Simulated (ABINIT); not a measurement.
# Bands of SrZrO₃ along high-symmetry lines

SrZrO₃ in the tetragonal space group P4mm, a = 4.177 Å and c = 4.275 Å. These bands were taken from a PBEsol calculation by ABINIT (a plane-wave cutoff of 980 eV). Dots are the computed points. Zero is the top of the valence band.

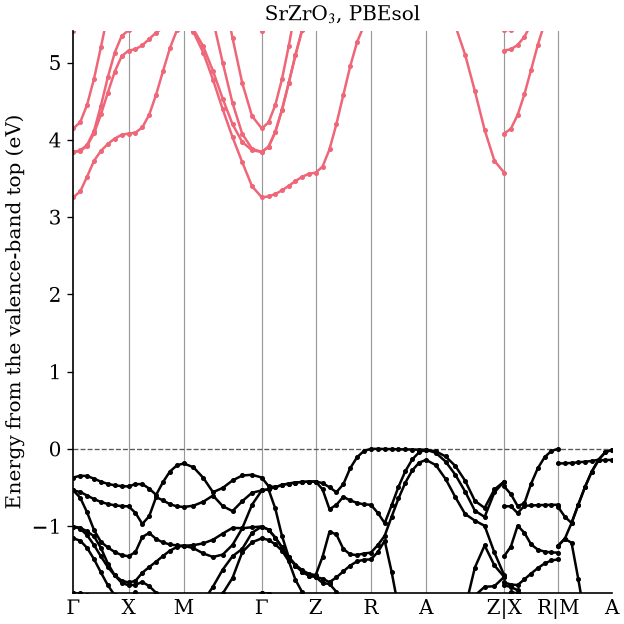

## Read from the plot

1. Where on the path does the valence band peak?
2. Where is the bottom of the conduction band?
3. Is the gap on this path direct, and how large is it?

## Answers

1. At R.
2. At Γ.
3. Indirect, 3.26 eV; the smallest vertical gap is 3.63 eV.

PBEsol as a rule gives too small a gap, so the measured one is probably larger. The run says nothing on whether this crystal structure is the stable one.

Measured cost of this study's runs, whether or not they are used above (ABINIT, PBEsol, SrZrO3, 5 atoms, cutoff 36 Ha), all on 4 MPI ranks of Intel Xeon Platinum 8488C (Sapphire Rapids), shared host:

| run | k-mesh | wall time |
| --- | --- | --- |
| SCF | 6×6×6 | 64 s |
| bands | – | 65 s |

Each time is that of one step. Some steps read the files of earlier runs, which need not all be listed here.
